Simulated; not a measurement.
# Single-point calculation of ZnSe

System: ZnSe (P4/nmm, 4 atoms in the cell).
Method: DFT LDA, scalar-relativistic, plane waves, PAW, no spin polarisation.

The structure derives from a Materials Project entry. Figures and captions count atoms from 1; the log counts them from 0 in places.

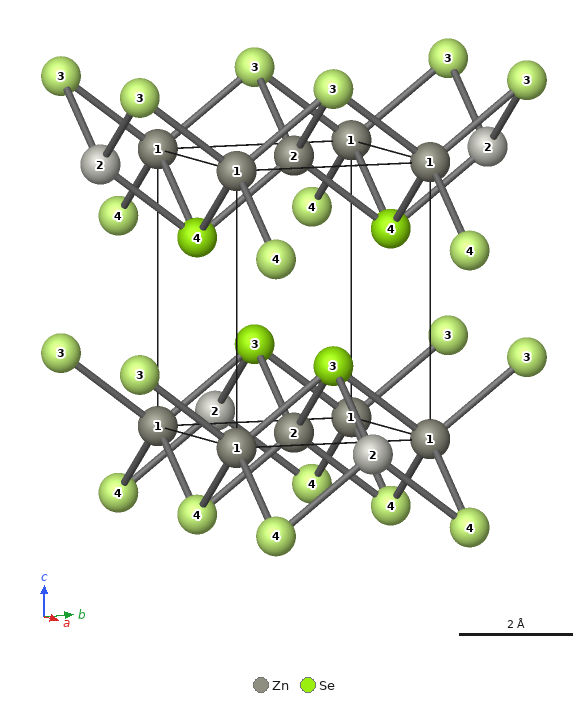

**Figure 1.** The structure (ball-and-stick view of the cell of the calculation, seen slightly off an axis; neighbours outside the cell are drawn fainter; atoms are numbered from 1 in the order of the input).

The input
```yaml
crystal:
  lattice:
    - [3.704, 0.0, 0.0]
    - [0.0, 3.704, 0.0]
    - [0.0, 0.0, 4.9411]
  atoms:
    - { symbol: Zn, position: [0.0, 0.0, 0.0] }
    - { symbol: Zn, position: [0.5, 0.5, 0.0] }
    - { symbol: Se, position: [0.0, 0.5, 0.2796655406] }
    - { symbol: Se, position: [0.5, 0.0, 0.7203344594] }
basis:
  ecutwfc: 520.0
kpoints:
  mp_grid: { grid: [8, 8, 6] }
hamiltonian:
  xc: lda
scf:
  occupations: { method: gaussian, width: 0.05 }
output:
  forces: true
  stress: true
  eigenvalues: true
  write_density: true
  write_potential: true
  elf: true
  volumetric_format: npy
```

Command:
```bash
dft run input.yaml --threads 1 --pin off --max-ram 2048MiB --backend cpu --events-out ev --progress --plain --runs-dir out
```

Output
```
Engine: dft, x86_64-unknown-linux-gnu
Pseudopotentials: kind: paw
Pseudopotential: Zn, paw, valence charge 12, recommended cutoff 420 eV (normal), Zn.paw
Pseudopotential: Se, paw, valence charge 16, recommended cutoff 420 eV (normal), Se.paw
Functional definition: SPW92
  exchange = slater_x
  correlation = pw_c
Crystal: 4 atoms, lattice volume = 67.790 Å³
Basis set: ecut = 520 eV, 1827 PW (Γ)
Bands: 34, of which v1, the nominal top of the filled ones, is band 28 counted from 1 (27 counted from 0)
Symmetry: 16 space group operations
Space group: P4/nmm (ITA 129), of the structure as read, at distance tolerance 4.1e-5 Å
k-points: 60 of 384
Non-local potential: Zn, projectors of the file, l = 0: 2, l = 1: 2, l = 2: 3, l = 3: 1
Non-local potential: Se, projectors of the file, l = 0: 2, l = 1: 2, l = 2: 3, l = 3: 1
PAW form: soft (Blöchl's): semilocal exchange-correlation on the pseudo side does not see the compensation charge
PAW frozen core: Zn, regenerated for the run's functional, and the local potential with it (the file was generated under x = pbe(κ = 0.804, μ = 0.2195149727645171), c = pbe(β = 0.06672455060314922))
PAW frozen core: Se, regenerated for the run's functional, and the local potential with it (the file was generated under x = pbe(κ = 0.804, μ = 0.2195149727645171), c = pbe(β = 0.06672455060314922))
PAW one-centre angular grid: Zn, 590 points (default); XC on 64 Gauss nodes
PAW one-centre angular grid: Se, 590 points (default); XC on 64 Gauss nodes
Initial density: superposition of atomic densities (neutral atoms: chi_scale 0, normalization atom), corrected by the library's trained network
Initial wavefunctions: pseudopotential atomic-orbital guess
Functional: x = slater, c = lda
SCF iter   1: F=—  HF=-17260.016299 eV  |F-HF|=—  |Δ(HF+E_count)|=         —  Δρ=4.31e-3  dr2=8.88e-3  ethr=1.77e-3  ⟨swp⟩=6.2  Hψ=8881  notcnv=0
preconditioner: auto → Resta (q_TF=auto, 2.643 Å⁻¹)  ε∞=5.7  [insulator: Δε(μ)=1.648 eV  Ē_g=12.480 eV  σ=0.050 eV  W_gap=1.00  n_scr=20 (ndim 8)  ℏωp=27.1 eV  f_vac=0.025  D(μ)=0.00/eV (n_scr^D=0)  ε∞_Penn≈5.7]
SCF iter   2: F=—  HF=-17260.013657 eV  |F-HF|=—  |Δ(HF+E_count)|=   2.64e-3  Δρ=2.54e-3  dr2=4.29e-3  ethr=1.59e-5  ⟨swp⟩=2.6  Hψ=4121  notcnv=0  defer=29
SCF iter   3: F=—  HF=-17260.013118 eV  |F-HF|=—  |Δ(HF+E_count)|=   5.39e-4  Δρ=1.57e-3  dr2=7.74e-4  ethr=7.66e-6  ⟨swp⟩=2.0  Hψ=3138  notcnv=0  defer=29
SCF iter   4: F=—  HF=-17260.012591 eV  |F-HF|=—  |Δ(HF+E_count)|=   5.27e-4  Δρ=3.01e-4  dr2=4.76e-5  ethr=1.38e-6  ⟨swp⟩=2.0  Hψ=2905  notcnv=0  defer=29
SCF iter   5: F=—  HF=-17260.012583 eV  |F-HF|=—  |Δ(HF+E_count)|=   8.57e-6  Δρ=1.28e-4  dr2=7.82e-6  ethr=8.50e-8  ⟨swp⟩=2.0  Hψ=3613  notcnv=0  defer=29
SCF iter   6: F=—  HF=-17260.012582 eV  |F-HF|=—  |Δ(HF+E_count)|=   8.83e-7  Δρ=3.88e-5  dr2=1.00e-6  ethr=1.40e-8  ⟨swp⟩=2.0  Hψ=3613  notcnv=0  defer=29
SCF iter   7: F=—  HF=-17260.012581 eV  |F-HF|=—  |Δ(HF+E_count)|=   4.50e-7  Δρ=1.16e-5  dr2=1.64e-7  ethr=1.79e-9  ⟨swp⟩=2.0  Hψ=3613  notcnv=0  defer=29
SCF iter   8: F=-17260.012581 eV  HF=-17260.012581 eV  |F-HF|=1.33e-9  |Δ(HF+E_count)|=   2.45e-8  Δρ=4.32e-6  dr2=1.47e-8  ethr=1.79e-10  ⟨swp⟩=12.1  Hψ=15764  notcnv=0
SCF 1 converged in 8 iterations: F = -17260.012581 eV  dr2 = 1.47e-8
  greatest PAW one-centre occupation: 1.000 electrons in one spin orbital (limit 2), on the Se atom at site 3 (counted from 0), in its partial waves of l = 2
SCF converged after 8 iterations
Free energy (F): -17260.012581 eV
Harris-Foulkes:  -17260.012581 eV  (|F-HF|=1.33e-9)
Internal energy: -17260.012581 eV  (E = F + TS)
E sigma→0 (E₀):  -17260.012581 eV
Fermi energy:    12.080554 eV
--- Per-component energies (eV) ---
  E_band       = -585.973551
  E_kinetic    = 516.250304
  E_local      = -8060.798898  (includes V_loc(G=0)·N_el)
  E_nonlocal   = 53.788346
  E_hartree    = 3790.391098
  E_xc         = -487.167719
  E_vxc        = -315.293080  (∫ρ·V_xc dr)
  E_paw        = -7161.862025  (= ΣΔE_a)
  E_vpaw       = -360.700754  (= ΣTr[D̂ρ^β])
  E_aug_tail   = -0.000431  (compensation charges beyond the density's cutoff)
  E_ewald      = -5918.162263
  E_core_change = 7.549007  (= ΣΔE_core)
  E_smearing   = -0.000000  (= −TS)
  E_closure    = 0.000000  (closes the sum)
  Σ components = -17260.012581   (vs F -17260.012581, Δ=0.00e0)
--- Forces (eV/Å), atoms counted from 1 ---
  atom   1  Zn     0.00000000     0.00000000    -0.00000000
  atom   2  Zn     0.00000000     0.00000000     0.00000000
  atom   3  Se     0.00000000     0.00000000     2.84034776
  atom   4  Se     0.00000000     0.00000000    -2.84034776
  max |Σ_I F_I| component: 3.47e-18 eV/Å
--- Stress (GPa, compression-positive) ---
       25.110624       0.000000       0.000000
        0.000000      25.110624       0.000000
        0.000000       0.000000      22.903343
  P = ⅓ Tr σ = 24.3749 GPa (243.749 kbar)
--- Band table (eV; the first three rows and the last of 60) ---
  k-point 0: bands = ["-36.5552", "-36.5552", "-36.5533", "-36.5533", "-36.5506", "-36.5496", "-36.5485", "-36.5477", "-36.5413", "-36.5400", "-4.4725", "-2.3677", "2.4199", "2.6160", "2.7688", "2.7688", "3.0193", "3.4853", "3.4853", "3.6844", "3.8250", "4.2039", "5.6586", "7.3929", "7.3929", "10.8419", "11.2453", "11.2453", "12.9148", "13.3013", "13.3329", "16.5437", "16.5437", "16.8914"]
  k-point 1: bands = ["-36.5552", "-36.5552", "-36.5534", "-36.5534", "-36.5505", "-36.5496", "-36.5485", "-36.5478", "-36.5412", "-36.5400", "-4.3743", "-2.5299", "2.4235", "2.6161", "2.7558", "2.7558", "2.9587", "3.4879", "3.4879", "3.6888", "3.8249", "4.2039", "5.9308", "7.5165", "7.5165", "10.2856", "10.9464", "10.9464", "13.0234", "13.2055", "14.4268", "16.4033", "16.9329", "16.9329"]
  k-point 2: bands = ["-36.5549", "-36.5549", "-36.5536", "-36.5536", "-36.5503", "-36.5498", "-36.5485", "-36.5478", "-36.5411", "-36.5402", "-4.1098", "-2.9181", "2.4353", "2.6165", "2.7306", "2.7306", "2.8616", "3.4925", "3.4925", "3.6975", "3.8249", "4.2039", "6.5248", "7.8176", "7.8176", "9.3582", "10.3482", "10.3482", "13.3130", "13.8881", "15.5382", "15.7557", "17.7971", "17.7971"]
  k-point 59: bands = ["-36.5551", "-36.5551", "-36.5540", "-36.5540", "-36.5486", "-36.5486", "-36.5476", "-36.5476", "-36.5410", "-36.5410", "-2.5098", "-2.5098", "2.3854", "2.3854", "3.2562", "3.2562", "3.4360", "3.4360", "3.6102", "3.6102", "3.6922", "3.6922", "5.9982", "5.9982", "6.4475", "6.4475", "6.8029", "6.8029", "16.4962", "16.4962", "17.7011", "17.7011", "19.4965", "19.4965"]
```

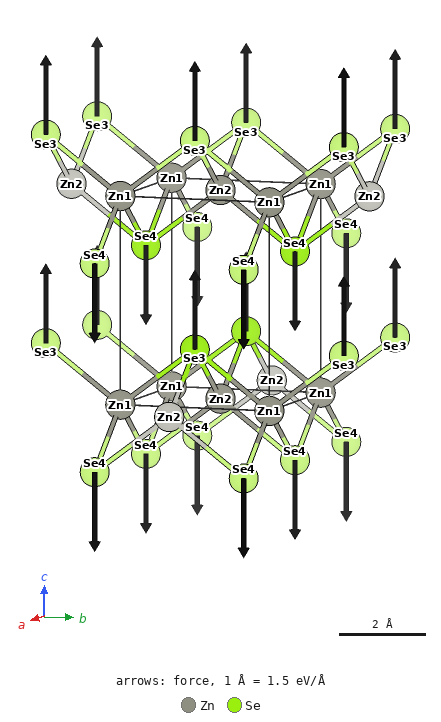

**Figure 2.** Forces on the atoms as black arrows (ball-and-stick view of the cell of the calculation, seen slightly off an axis; neighbours outside the cell are drawn fainter; atoms are numbered from 1 in the order of the input). The largest act on Se3, Se4 (2.84 eV/Å). The geometry is not a stationary point of this energy.

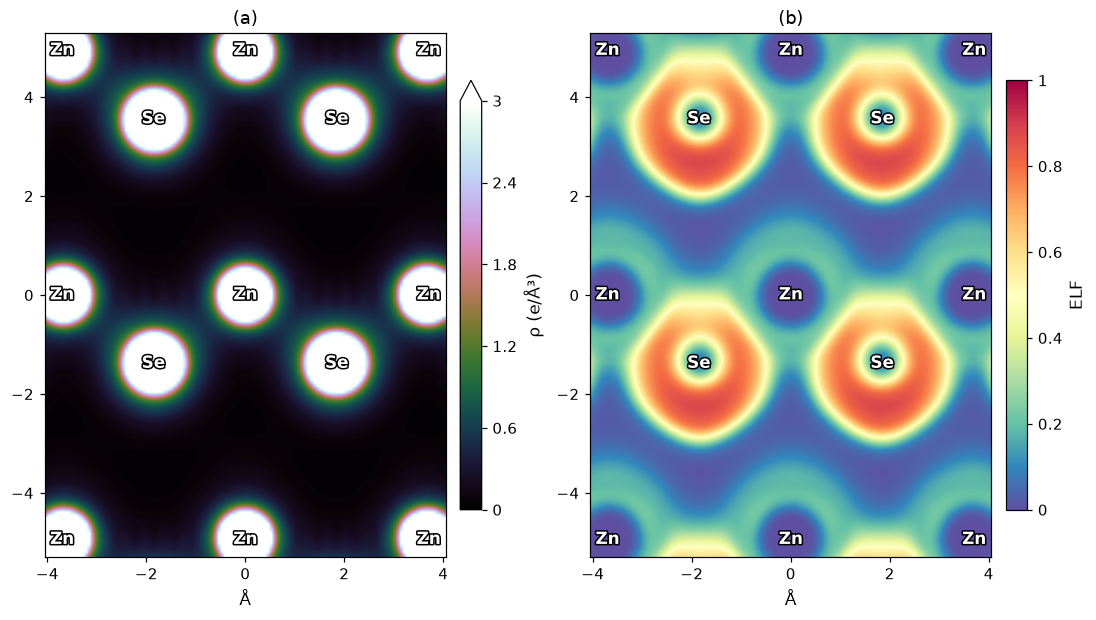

**Figure 3.** (a) valence electron density; (b) ELF on the (100) plane of the conventional cell. Atoms in the plane: Zn and Se. Zn–Se (2.31 Å): ρ at the midpoint is about 0.57 e/Å³; the ELF is about 0.55 at the midpoint. Away from the nuclei the density in this plane falls to 0.03 e/Å³ at its lowest. Core electrons are frozen (PAW), so the fields are smoothed inside the atomic spheres.

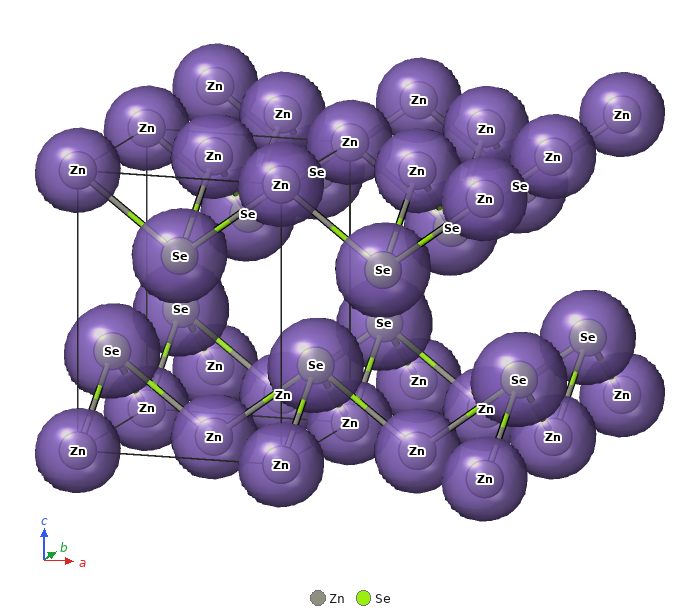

**Figure 4.** Isosurface of the valence charge density (pseudo) at 1 e/Å³ (purple), seen slightly off an axis. Sticks mark near contacts. The outline is the cell set on symmetry axes. At this value the density breaks into separate islands; it holds about 70 % of the electrons treated as valence. It is pinched off along the Zn–Se (2.31 Å) contacts. On the grid the lowest density along these lines, outside the cores, is 0.54 e/Å³ (Zn–Se, 2.31 Å).

Summary

```csv
quantity,value
outcome,converged
space group (tolerance 0.01 Å),P4/nmm (129)
electrons treated,56
free energy,−17260.0126 eV
Fermi energy,12.081 eV
gap on the k-point mesh,1.67 eV
pressure,24.37 GPa
largest force (length of the vector),2.840 eV/Å
hardware,"1 thread of Intel Xeon @ 2.50GHz (Skylake/Cascade Lake), 32 GiB of memory available, shared host"
wall time,12 s
peak memory,0.47 GiB
```

The cell is under a pressure of 24 GPa at this level, so it is not at its equilibrium volume.
